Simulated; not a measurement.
## AlH3 (R-3c): H_Al, q = 0

One charge state (0) of a antisite in AlH3 (R-3c), run in a cell of 64 host atoms with 1 Al taken out and 1 H put in.

Method: plane-wave PAW DFT, LDA; relaxation and single points of a defect supercell.

**1. Starting point**

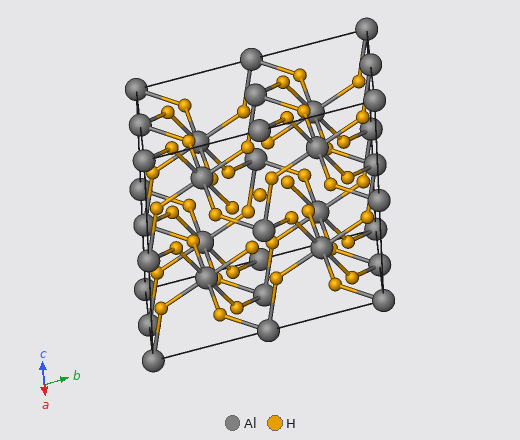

The cell as given, slightly off an axis (aluminium grey, hydrogen orange). Bonds to atoms that aren't drawn are left out. Some periodic images of atoms are drawn too.

The cell holds 64 atoms: 15 Al and 49 H. Its edges and angles: a = 9.236 Å, b = 9.236 Å, c = 9.236 Å, α = 55.4°, β = 55.4°, γ = 55.4°. It derives from AlH3 (space group R-3c). Nearest the centre at fractional (0.500, 0.500, 0.500): H58 at 0.00 Å, H56 at 1.71 Å, H13 at 1.71 Å, H23 at 1.71 Å, H38 at 1.71 Å, H28 at 1.71 Å, H43 at 1.71 Å, H39 at 3.04 Å.

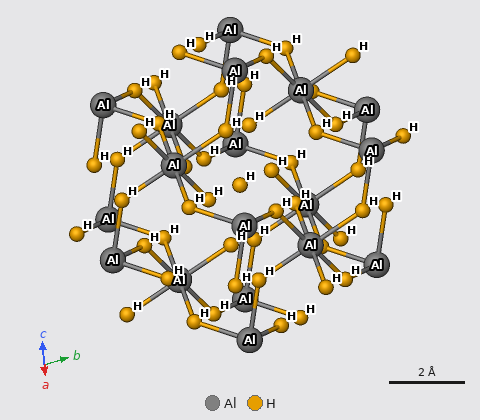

The atoms within 5 Å of the centre.

As a file:

```xyz
64
Lattice="4.2944 2.4794 7.7916 -4.2944 2.4794 7.7916 0.0000 -4.9587 7.7916" Properties=species:S:1:pos:R:3 pbc="T T T"
Al    0.0000    0.0000    5.8437
Al    0.0000    0.0000    0.0000
H    -0.7360    1.2045    4.8698
H     1.4112    0.0352    4.8698
H     0.6751    1.2397    6.8177
H    -1.4112   -0.0352    6.8177
H     0.7360   -1.2045    6.8177
H    -0.6751   -1.2397    4.8698
Al    0.0000   -2.4794    9.7396
Al    0.0000   -2.4794    3.8958
H    -0.7360   -1.2748    8.7656
H     1.4112   -2.4442    8.7656
H     0.6751   -1.2397   10.7135
H    -1.4112   -2.5145   10.7135
H     0.7360   -3.6839   10.7135
H    -0.6751   -3.7190    8.7656
Al   -2.1472    1.2397    9.7396
Al   -2.1472    1.2397    3.8958
H    -2.8832    2.4442    8.7656
H    -0.7360    1.2748    8.7656
H    -1.4720    2.4794   10.7135
H    -3.5584    1.2045   10.7135
H    -1.4112    0.0352   10.7135
H    -2.8223    0.0000    8.7656
Al   -2.1472   -1.2397   13.6354
Al   -2.1472   -1.2397    7.7916
H    -2.8832   -0.0352   12.6614
H    -0.7360   -1.2045   12.6614
H    -1.4720    0.0000   14.6093
H    -3.5584   -1.2748   14.6093
H    -1.4112   -2.4442   14.6093
H    -2.8223   -2.4794   12.6614
Al    2.1472    1.2397    9.7396
Al    2.1472    1.2397    3.8958
H     1.4112    2.4442    8.7656
H     3.5584    1.2748    8.7656
H     2.8223    2.4794   10.7135
H     0.7360    1.2045   10.7135
H     2.8832    0.0352   10.7135
H     1.4720    0.0000    8.7656
Al    2.1472   -1.2397   13.6354
Al    2.1472   -1.2397    7.7916
H     1.4112   -0.0352   12.6614
H     3.5584   -1.2045   12.6614
H     2.8223    0.0000   14.6093
H     0.7360   -1.2748   14.6093
H     2.8832   -2.4442   14.6093
H     1.4720   -2.4794   12.6614
Al    0.0000    2.4794   13.6354
Al    0.0000    2.4794    7.7916
H    -0.7360    3.6839   12.6614
H     1.4112    2.5145   12.6614
H     0.6751    3.7190   14.6093
H    -1.4112    2.4442   14.6093
H     0.7360    1.2748   14.6093
H    -0.6751    1.2397   12.6614
Al    0.0000    0.0000   17.5312
H     0.0000    0.0000   11.6875
H    -0.7360    1.2045   16.5572
H     1.4112    0.0352   16.5572
H     0.6751    1.2397   18.5052
H    -1.4112   -0.0352   18.5052
H     0.7360   -1.2045   18.5052
H    -0.6751   -1.2397   16.5572
```

The host's dielectric constants go in as inputs: (5.15, 5.15, 5.35) for the electrons alone, (11.67, 11.67, 14.54) with the ions, computed on the host (DFPT, LDA).

The cell's shortest repeat is 8.6 Å.

**2. Relaxing the atoms, LDA**

Each atom starts 0.03 Å or so off its site in a random direction: a symmetric start keeps its symmetry, and would miss off-centre moves and Jahn–Teller distortions. Forces are taken at the zone centre alone.

A first try with fixed occupations did not converge (60 cycles in all, 7.6 s). This run has a Fermi–Dirac width of 0.01 eV.

Contents of q0.relax_smeared/input.yaml:

```yaml
crystal:
  lattice:
    - [2.14718722, 1.23967914, 3.89582123]
    - [-2.14718722, 1.23967914, 3.89582123]
    - [0.0, -2.47935823, 3.89582125]
  atoms:
    - { symbol: Al, position: [0.5, 0.5, 0.5] }
    - { symbol: Al, position: [0.0, 0.0, 0.0] }
    - { symbol: H, position: [0.40721507, 0.75, 0.09278493] }
    - { symbol: H, position: [0.75, 0.09278493, 0.40721507] }
    - { symbol: H, position: [0.90721507, 0.59278493, 0.25] }
    - { symbol: H, position: [0.25, 0.90721507, 0.59278493] }
    - { symbol: H, position: [0.59278493, 0.25, 0.90721507] }
    - { symbol: H, position: [0.09278493, 0.40721507, 0.75] }
  supercell: [2, 2, 2]
  defects: [{ substitution: { at: 57, symbol: H } }]
basis:
  ecutwfc: 420
  xc_grid: 2
hamiltonian:
  xc: lda
kpoints:
  mp_grid: { grid: [1, 1, 1] }
scf:
  occupations: { method: fermi_dirac, width: 0.01 }
  max_iter: 60
output:
  forces: true
  charged_corrections:
    epsilon: [5.15, 5.15, 5.35]
    static_epsilon: [11.67, 11.67, 14.54]
relax:
  f_tol: 0.02
  max_steps: 80
  random_displacement: { amplitude: 0.03, seed: 6344 }
checkpoint:
  write: "../q0.relax_smeared.run"
  compress: false
  write_wavefunctions: true
  write_every: 100000
```

Launch:

```sh
$ dft run input.yaml --threads 2 --pin off --max-ram 3768MiB --backend cpu --events-out ev --progress --plain --runs-dir out
```

Numbers of over 12 decimals in the logs are rounded to 6 here.

Log:

```text
[... repeated set-up lines and file paths are left out, and long positions are rounded to six places ...]
Engine: dft, aarch64-unknown-linux-gnu
Pseudopotentials: kind: paw
Pseudopotential: Al, paw, valence charge 3, recommended cutoff 420 eV (normal), Al.paw
Pseudopotential: H, paw, valence charge 1, recommended cutoff 420 eV (normal), H.paw
Functional definition: SPW92
  exchange = slater_x
  correlation = pw_c
Crystal: 64 atoms, lattice volume = 497.759 Å³
Basis set: ecut = 420 eV, 9777 PW (Γ), exchange–correlation on 128×128×128 points (8 copies of the dense FFT grid, shifted against one another)
Bands: 111, of which v1, the nominal top of the filled ones, is band 47 counted from 1 (46 counted from 0)
Symmetry: 1 space group operations
k-points: 1
Non-local potential: Al, projectors of the file, l = 0: 2, l = 1: 2, l = 2: 1
Non-local potential: H, projectors of the file, l = 0: 2, l = 1: 1
PAW form: soft (Blöchl's): semilocal exchange-correlation on the pseudo side does not see the compensation charge
PAW frozen core: Al, regenerated for the run's functional, and the local potential with it (the file was generated under x = pbe(κ = 0.804, μ = 0.219515), c = pbe(β = 0.066725))
PAW one-centre angular grid: Al, 110 points (default); XC on 64 Gauss nodes
PAW one-centre angular grid: H, 110 points (default); XC on 64 Gauss nodes
Initial density: superposition of atomic densities (neutral atoms: chi_scale 0, normalization atom), corrected by the library's trained network
Initial wavefunctions: pseudopotential atomic-orbital guess
Functional: x = slater, c = lda
SCF iter   1: F=—  HF=-8450.838102 eV  |F-HF|=—  |Δ(HF+E_count)|=         —  Δρ=1.69e-2  dr2=2.71e0  ethr=1.77e-3  ⟨swp⟩=6.0  Hψ=547  notcnv=0  defer=47
preconditioner: auto → Resta (q_TF=auto, 2.067 Å⁻¹)  ε∞=3.1  [insulator: Δε(μ)=0.058 eV  Ē_g=11.243 eV  σ=0.010 eV  W_gap=0.90  n_scr=70 (ndim 8)  ℏωp=16.1 eV  f_vac=0.000  D(μ)=19.66/eV (n_scr^D=168)  ε∞_Penn≈3.1]
SCF iter   2: F=—  HF=-8450.369115 eV  |F-HF|=—  |Δ(HF+E_count)|=   4.69e-1  Δρ=1.18e-2  dr2=1.37e0  ethr=1.77e-3  ⟨swp⟩=1.0  Hψ=128  notcnv=0  defer=50
SCF iter   3: F=—  HF=-8450.301384 eV  |F-HF|=—  |Δ(HF+E_count)|=   6.77e-2  Δρ=9.20e-3  dr2=9.24e-1  ethr=1.45e-3  ⟨swp⟩=2.0  Hψ=58  notcnv=0  defer=50
SCF iter   4: F=—  HF=-8450.215137 eV  |F-HF|=—  |Δ(HF+E_count)|=   8.62e-2  Δρ=5.65e-3  dr2=3.44e-1  ethr=9.82e-4  ⟨swp⟩=1.0  Hψ=128  notcnv=0  defer=56
SCF iter   5: F=—  HF=-8450.217343 eV  |F-HF|=—  |Δ(HF+E_count)|=   2.21e-3  Δρ=6.88e-3  dr2=5.13e-1  ethr=3.66e-4  ⟨swp⟩=1.0  Hψ=55  notcnv=0  defer=56
SCF iter   6: F=—  HF=-8450.203276 eV  |F-HF|=—  |Δ(HF+E_count)|=   1.41e-2  Δρ=3.96e-3  dr2=1.70e-1  ethr=3.66e-4  ⟨swp⟩=1.0  Hψ=55  notcnv=0  defer=56
SCF iter   7: F=—  HF=-8450.198164 eV  |F-HF|=—  |Δ(HF+E_count)|=   5.11e-3  Δρ=5.70e-4  dr2=4.06e-3  ethr=1.81e-4  ⟨swp⟩=1.0  Hψ=55  notcnv=0  defer=56
SCF iter   8: F=—  HF=-8450.198203 eV  |F-HF|=—  |Δ(HF+E_count)|=   3.84e-5  Δρ=1.30e-4  dr2=1.75e-4  ethr=4.32e-6  ⟨swp⟩=1.0  Hψ=55  notcnv=0  defer=56
SCF iter   9: F=—  HF=-8450.198183 eV  |F-HF|=—  |Δ(HF+E_count)|=   1.96e-5  Δρ=7.91e-5  dr2=5.18e-5  ethr=1.86e-7  ⟨swp⟩=2.0  Hψ=56  notcnv=0  defer=56
SCF iter  10: F=—  HF=-8450.198181 eV  |F-HF|=—  |Δ(HF+E_count)|=   1.85e-6  Δρ=5.17e-5  dr2=2.36e-5  ethr=5.51e-8  ⟨swp⟩=1.0  Hψ=55  notcnv=0  defer=56
SCF iter  11: F=-8450.198178 eV  HF=-8450.198180 eV  |F-HF|=2.37e-6  |Δ(HF+E_count)|=   5.70e-7  Δρ=1.94e-5  dr2=2.99e-6  ethr=1.06e-8  ⟨swp⟩=2.0  Hψ=207  notcnv=0
SCF 1 converged in 11 iterations: F = -8450.198178 eV  dr2 = 2.99e-6
  greatest PAW one-centre occupation: 0.397 electrons in one spin orbital (limit 2), on the Al atom at site 48 (counted from 0), in its partial waves of l = 0
relax step   1: F+E_penalty+E_count = -8450.19817812 eV  Δ(F+E_penalty+E_count) = +0.000e0 eV  max|allowed force component| = 5.878e-1 eV/Å  Δτ_max = 0.0000 Å  (11 SCF iters, dr2 threshold 1.00e-5 eV, accepted)
[... the SCF cycles and remarks between the steps are left out from here to the last step ...]
relax step   2: F+E_penalty+E_count = -8450.99005256 eV  Δ(F+E_penalty+E_count) = -7.919e-1 eV  max|allowed force component| = 4.602e-1 eV/Å  Δτ_max = 0.1949 Å  (8 SCF iters, dr2 threshold 2.16e-5 eV, accepted)
relax step   3: F+E_penalty+E_count = -8451.46890794 eV  Δ(F+E_penalty+E_count) = -4.789e-1 eV  max|allowed force component| = 1.250e0 eV/Å  Δτ_max = 0.1961 Å  (10 SCF iters, dr2 threshold 1.32e-5 eV, accepted)
relax step   4: F+E_penalty+E_count = -8451.86072256 eV  Δ(F+E_penalty+E_count) = -3.918e-1 eV  max|allowed force component| = 1.295e0 eV/Å  Δτ_max = 0.1954 Å  (9 SCF iters, dr2 threshold 1.00e-4 eV, accepted)
relax step   5: F+E_penalty+E_count = -8452.21872948 eV  Δ(F+E_penalty+E_count) = -3.580e-1 eV  max|allowed force component| = 9.073e-1 eV/Å  Δτ_max = 0.1975 Å  (8 SCF iters, dr2 threshold 1.00e-4 eV, accepted)
relax step   6: F+E_penalty+E_count = -8452.58687174 eV  Δ(F+E_penalty+E_count) = -3.681e-1 eV  max|allowed force component| = 7.047e-1 eV/Å  Δτ_max = 0.1949 Å  (6 SCF iters, dr2 threshold 1.00e-4 eV, accepted)
relax step   7: F+E_penalty+E_count = -8452.94530643 eV  Δ(F+E_penalty+E_count) = -3.584e-1 eV  max|allowed force component| = 5.563e-1 eV/Å  Δτ_max = 0.1945 Å  (6 SCF iters, dr2 threshold 1.00e-4 eV, accepted)
relax step   8: F+E_penalty+E_count = -8453.21194442 eV  Δ(F+E_penalty+E_count) = -2.666e-1 eV  max|allowed force component| = 8.189e-1 eV/Å  Δτ_max = 0.1959 Å  (6 SCF iters, dr2 threshold 1.00e-4 eV, accepted)
relax step   9: F+E_penalty+E_count = -8453.55784778 eV  Δ(F+E_penalty+E_count) = -3.459e-1 eV  max|allowed force component| = 1.376e0 eV/Å  Δτ_max = 0.1950 Å  (5 SCF iters, dr2 threshold 1.00e-4 eV, accepted)
relax step  10: F+E_penalty+E_count = -8454.11281220 eV  Δ(F+E_penalty+E_count) = -5.550e-1 eV  max|allowed force component| = 2.017e0 eV/Å  Δτ_max = 0.1971 Å  (5 SCF iters, dr2 threshold 1.00e-4 eV, accepted)
relax step  11: F+E_penalty+E_count = -8454.75943986 eV  Δ(F+E_penalty+E_count) = -6.466e-1 eV  max|allowed force component| = 1.480e0 eV/Å  Δτ_max = 0.1948 Å  (5 SCF iters, dr2 threshold 1.00e-4 eV, accepted)
relax step  12: F+E_penalty+E_count = -8455.20650032 eV  Δ(F+E_penalty+E_count) = -4.471e-1 eV  max|allowed force component| = 2.333e0 eV/Å  Δτ_max = 0.1991 Å  (4 SCF iters, dr2 threshold 1.00e-4 eV, accepted)
relax step  13: F+E_penalty+E_count = -8455.63581171 eV  Δ(F+E_penalty+E_count) = -4.293e-1 eV  max|allowed force component| = 4.717e-1 eV/Å  Δτ_max = 0.1949 Å  (4 SCF iters, dr2 threshold 1.00e-4 eV, accepted)
[...]
relax step  18: F+E_penalty+E_count = -8455.99260897 eV  Δ(F+E_penalty+E_count) = -3.643e-2 eV  max|allowed force component| = 3.533e-1 eV/Å  Δτ_max = 0.2000 Å  (5 SCF iters, dr2 threshold 1.84e-5 eV, accepted)
relax step  19: F+E_penalty+E_count = -8456.00895578 eV  Δ(F+E_penalty+E_count) = -1.635e-2 eV  max|allowed force component| = 8.483e-1 eV/Å  Δτ_max = 0.1955 Å  (4 SCF iters, dr2 threshold 9.71e-5 eV, accepted)
relax step  20: F+E_penalty+E_count = -8456.03806258 eV  Δ(F+E_penalty+E_count) = -2.911e-2 eV  max|allowed force component| = 2.601e-1 eV/Å  Δτ_max = 0.0662 Å  (4 SCF iters, dr2 threshold 1.00e-4 eV, accepted)
relax step  21: F+E_penalty+E_count = -8456.00146511 eV  Δ(F+E_penalty+E_count) = +3.660e-2 eV  max|allowed force component| = 3.104e-1 eV/Å  Δτ_max = 0.2000 Å  (5 SCF iters, dr2 threshold 6.36e-6 eV, rejected (line search))
relax step  22: F+E_penalty+E_count = -8456.05408849 eV  Δ(F+E_penalty+E_count) = -1.603e-2 eV  max|allowed force component| = 8.870e-2 eV/Å  Δτ_max = 0.0769 Å  (6 SCF iters, accepted)
relax step  23: F+E_penalty+E_count = -8456.06199230 eV  Δ(F+E_penalty+E_count) = -7.904e-3 eV  max|allowed force component| = 1.759e-1 eV/Å  Δτ_max = 0.1000 Å  (5 SCF iters, dr2 threshold 7.40e-7 eV, accepted)
relax step  24: F+E_penalty+E_count = -8456.06907364 eV  Δ(F+E_penalty+E_count) = -7.081e-3 eV  max|allowed force component| = 4.218e-1 eV/Å  Δτ_max = 0.0992 Å  (5 SCF iters, dr2 threshold 3.60e-6 eV, accepted)
relax step  25: F+E_penalty+E_count = -8456.09449418 eV  Δ(F+E_penalty+E_count) = -2.542e-2 eV  max|allowed force component| = 2.120e-1 eV/Å  Δτ_max = 0.2000 Å  (4 SCF iters, dr2 threshold 1.00e-4 eV, accepted)
relax step  26: F+E_penalty+E_count = -8456.11393494 eV  Δ(F+E_penalty+E_count) = -1.944e-2 eV  max|allowed force component| = 3.363e-1 eV/Å  Δτ_max = 0.1011 Å  (4 SCF iters, dr2 threshold 1.14e-5 eV, accepted)
relax step  27: F+E_penalty+E_count = -8456.09235070 eV  Δ(F+E_penalty+E_count) = +2.158e-2 eV  max|allowed force component| = 1.167e0 eV/Å  Δτ_max = 0.1547 Å  (4 SCF iters, dr2 threshold 2.86e-5 eV, rejected (line search))
relax step  28: F+E_penalty+E_count = -8456.12495508 eV  Δ(F+E_penalty+E_count) = -1.102e-2 eV  max|allowed force component| = 1.744e-1 eV/Å  Δτ_max = 0.0773 Å  (6 SCF iters, accepted)
relax step  29: F+E_penalty+E_count = -8456.13236971 eV  Δ(F+E_penalty+E_count) = -7.415e-3 eV  max|allowed force component| = 3.583e-2 eV/Å  Δτ_max = 0.0979 Å  (4 SCF iters, dr2 threshold 8.18e-6 eV, accepted)
relax step  30: F+E_penalty+E_count = -8456.13345376 eV  Δ(F+E_penalty+E_count) = -1.084e-3 eV  max|allowed force component| = 1.732e-1 eV/Å  Δτ_max = 0.1246 Å  (6 SCF iters, accepted)
relax step  31: F+E_penalty+E_count = -8456.00131335 eV  Δ(F+E_penalty+E_count) = +1.321e-1 eV  max|allowed force component| = 5.353e-1 eV/Å  Δτ_max = 0.1732 Å  (5 SCF iters, dr2 threshold 1.87e-6 eV, rejected (line search))
relax step  32: F+E_penalty+E_count = -8456.13562204 eV  Δ(F+E_penalty+E_count) = -2.168e-3 eV  max|allowed force component| = 5.074e-2 eV/Å  Δτ_max = 0.0610 Å  (6 SCF iters, accepted)
relax step  33: F+E_penalty+E_count = -8456.13636020 eV  Δ(F+E_penalty+E_count) = -7.382e-4 eV  max|allowed force component| = 3.224e-2 eV/Å  Δτ_max = 0.0274 Å  (5 SCF iters, accepted)
SCF iter   1: F=—  HF=-8456.136703 eV  |F-HF|=—  |Δ(HF+E_count)|=         —  Δρ=6.22e-4  dr2=1.17e-3  ethr=6.17e-6  ⟨swp⟩=5.0  Hψ=316  notcnv=0  defer=52
SCF iter   2: F=—  HF=-8456.136441 eV  |F-HF|=—  |Δ(HF+E_count)|=   2.62e-4  Δρ=2.79e-4  dr2=2.30e-4  ethr=1.24e-6  ⟨swp⟩=2.0  Hψ=129  notcnv=0  defer=52
SCF iter   3: F=—  HF=-8456.136382 eV  |F-HF|=—  |Δ(HF+E_count)|=   5.88e-5  Δρ=2.54e-5  dr2=2.60e-6  ethr=2.45e-7  ⟨swp⟩=2.0  Hψ=101  notcnv=0  defer=52
SCF iter   4: F=—  HF=-8456.136561 eV  |F-HF|=—  |Δ(HF+E_count)|=   1.79e-4  Δρ=3.21e-6  dr2=7.38e-8  ethr=1.06e-10  ⟨swp⟩=2.0  Hψ=264  notcnv=0
SCF iter   5: F=-8456.136561 eV  HF=-8456.136561 eV  |F-HF|=3.77e-10  |Δ(HF+E_count)|=  1.27e-10  Δρ=6.60e-7  dr2=3.07e-9  ethr=7.85e-11  ⟨swp⟩=2.0  Hψ=232  notcnv=0
SCF 34 converged in 5 iterations: F = -8456.136561 eV  dr2 = 3.07e-9
relax step  34: F+E_penalty+E_count = -8456.13656065 eV  Δ(F+E_penalty+E_count) = -2.004e-4 eV  max|allowed force component| = 7.257e-3 eV/Å  Δτ_max = 0.0233 Å  (5 SCF iters, accepted)
NSCF: frozen V_eff on 1 k-points
the band table was solved once a step of the walk had ended and its energy, with any forces and stress, was formed, with the checks that follow a solve (659 applications of the Hamiltonian). They found nothing against the state; [...]
SCF converged after 5 iterations
Free energy (F): -8456.136561 eV
Harris-Foulkes:  -8456.136561 eV  (|F-HF|=3.77e-10)
Internal energy: -8456.136561 eV  (E = F + TS)
E sigma→0 (E₀):  -8456.136561 eV
Fermi energy:    2.799104 eV
--- Per-component energies (eV) ---
  E_band       = -181.577279
  E_kinetic    = 1031.655931
  E_local      = -678.124100  (includes V_loc(G=0)·N_el)
  E_nonlocal   = 223.519447
  E_hartree    = 170.759707
  E_xc         = -1027.175135
  E_vxc        = -1010.890562  (∫ρ·V_xc dr)
  E_paw        = -6671.915026  (= ΣΔE_a)
  E_vpaw       = -89.197049  (= ΣTr[D̂ρ^β])
  E_aug_tail   = -0.060481  (compensation charges beyond the density's cutoff)
  E_ewald      = -1505.632652
  E_core_change = 0.835748  (= ΣΔE_core)
  E_smearing   = -0.000000  (= −TS)
  E_closure    = -0.000000  (closes the sum)
  Σ components = -8456.136561   (vs F -8456.136561, Δ=0.00e0)
--- Forces (eV/Å), atoms counted from 1 ---
  atom   1  Al     0.00020918     0.00184993    -0.00059306
  atom   2  Al    -0.00203641     0.00059982    -0.00091296
  [... 10 atoms left out ...]
  atom  13  H     -0.00296653     0.00257128     0.00004261
  [... 9 atoms left out ...]
  atom  23  H     -0.00500428    -0.00166250     0.00472575
  [... 3 atoms left out ...]
  atom  27  H      0.00227712    -0.00010377     0.00157763
  atom  28  H      0.00037733    -0.00171353    -0.00056822
  [... 9 atoms left out ...]
  atom  38  H      0.00087973    -0.00145621    -0.00253744
  atom  39  H      0.00139665    -0.00085445     0.00069557
  [... 3 atoms left out ...]
  atom  43  H      0.00032199    -0.00038857     0.00049395
  [... 8 atoms left out ...]
  atom  52  H     -0.00059252    -0.00138347     0.00055610
  [... 3 atoms left out ...]
  atom  56  H     -0.00016106    -0.00033289    -0.00003610
  [... 1 atom left out ...]
  atom  58  H      0.00682520    -0.00080083    -0.00485417
  [... 6 atoms left out ...]
  max |Σ_I F_I| component: 1.10e-5 eV/Å
--- Band table (eV) ---
  k-point 0: bands = ["-7.9279", "-6.1168", "-5.9712", "-5.6225", [... 103 left out ...] "12.9621", "13.1900", "13.2123", "13.3138"]
--- Relaxed structure (34 steps of the walk, 31 accepted, 0 SCFs on fresh bases) ---
  F+E_penalty+E_count = -8456.13656065 eV   max|allowed force component| = 7.257e-3 eV/Å
  atoms:
    - { symbol: Al, position: [0.259276, 0.245651, 0.246584] }
    - { symbol: Al, position: [0.001482, -0.000256, 0.014470] }
    [... 10 atoms left out ...]
    - { symbol: H, position: [0.461361, 0.280164, 0.621382] }
    [... 9 atoms left out ...]
    - { symbol: H, position: [0.281545, 0.624337, 0.476599] }
    [... 3 atoms left out ...]
    - { symbol: H, position: [0.208173, 0.875757, 0.547307] }
    - { symbol: H, position: [0.430996, 0.571796, 0.640422] }
    [... 9 atoms left out ...]
    - { symbol: H, position: [0.624370, 0.462877, 0.282315] }
    - { symbol: H, position: [0.802016, 0.117211, 0.456048] }
    [... 3 atoms left out ...]
    - { symbol: H, position: [0.359674, 0.518041, 0.725563] }
    [... 8 atoms left out ...]
    - { symbol: H, position: [0.892891, 0.543819, 0.197715] }
    [... 3 atoms left out ...]
    - { symbol: H, position: [0.556505, 0.696338, 0.386354] }
    [... 1 atom left out ...]
    - { symbol: H, position: [0.382514, 0.559529, 0.424202] }
    [... 6 atoms left out ...]
```

Run time: 63 s. Hardware: 2 threads of Arm Neoverse V2, shared host; peak memory 0.49 GiB.

[end of part 1 of 2]

[Logs are printed without paths, hosts, clocks, repeated set-up lines and the standing remarks that a program may print on its own settings, such as how far it seeks lower states.]

[Hosts, paths, dates, database ids (printed as entryN), source tags and the programs' standing remarks are cut or masked in the printed files.]

[A defect's name tells the site on which it was built; relaxed atoms can leave that site.]

[For some hosts the program warned that the k-mesh of the response run may be too coarse for force constants and the static dielectric constant; such warnings are not shown here.]
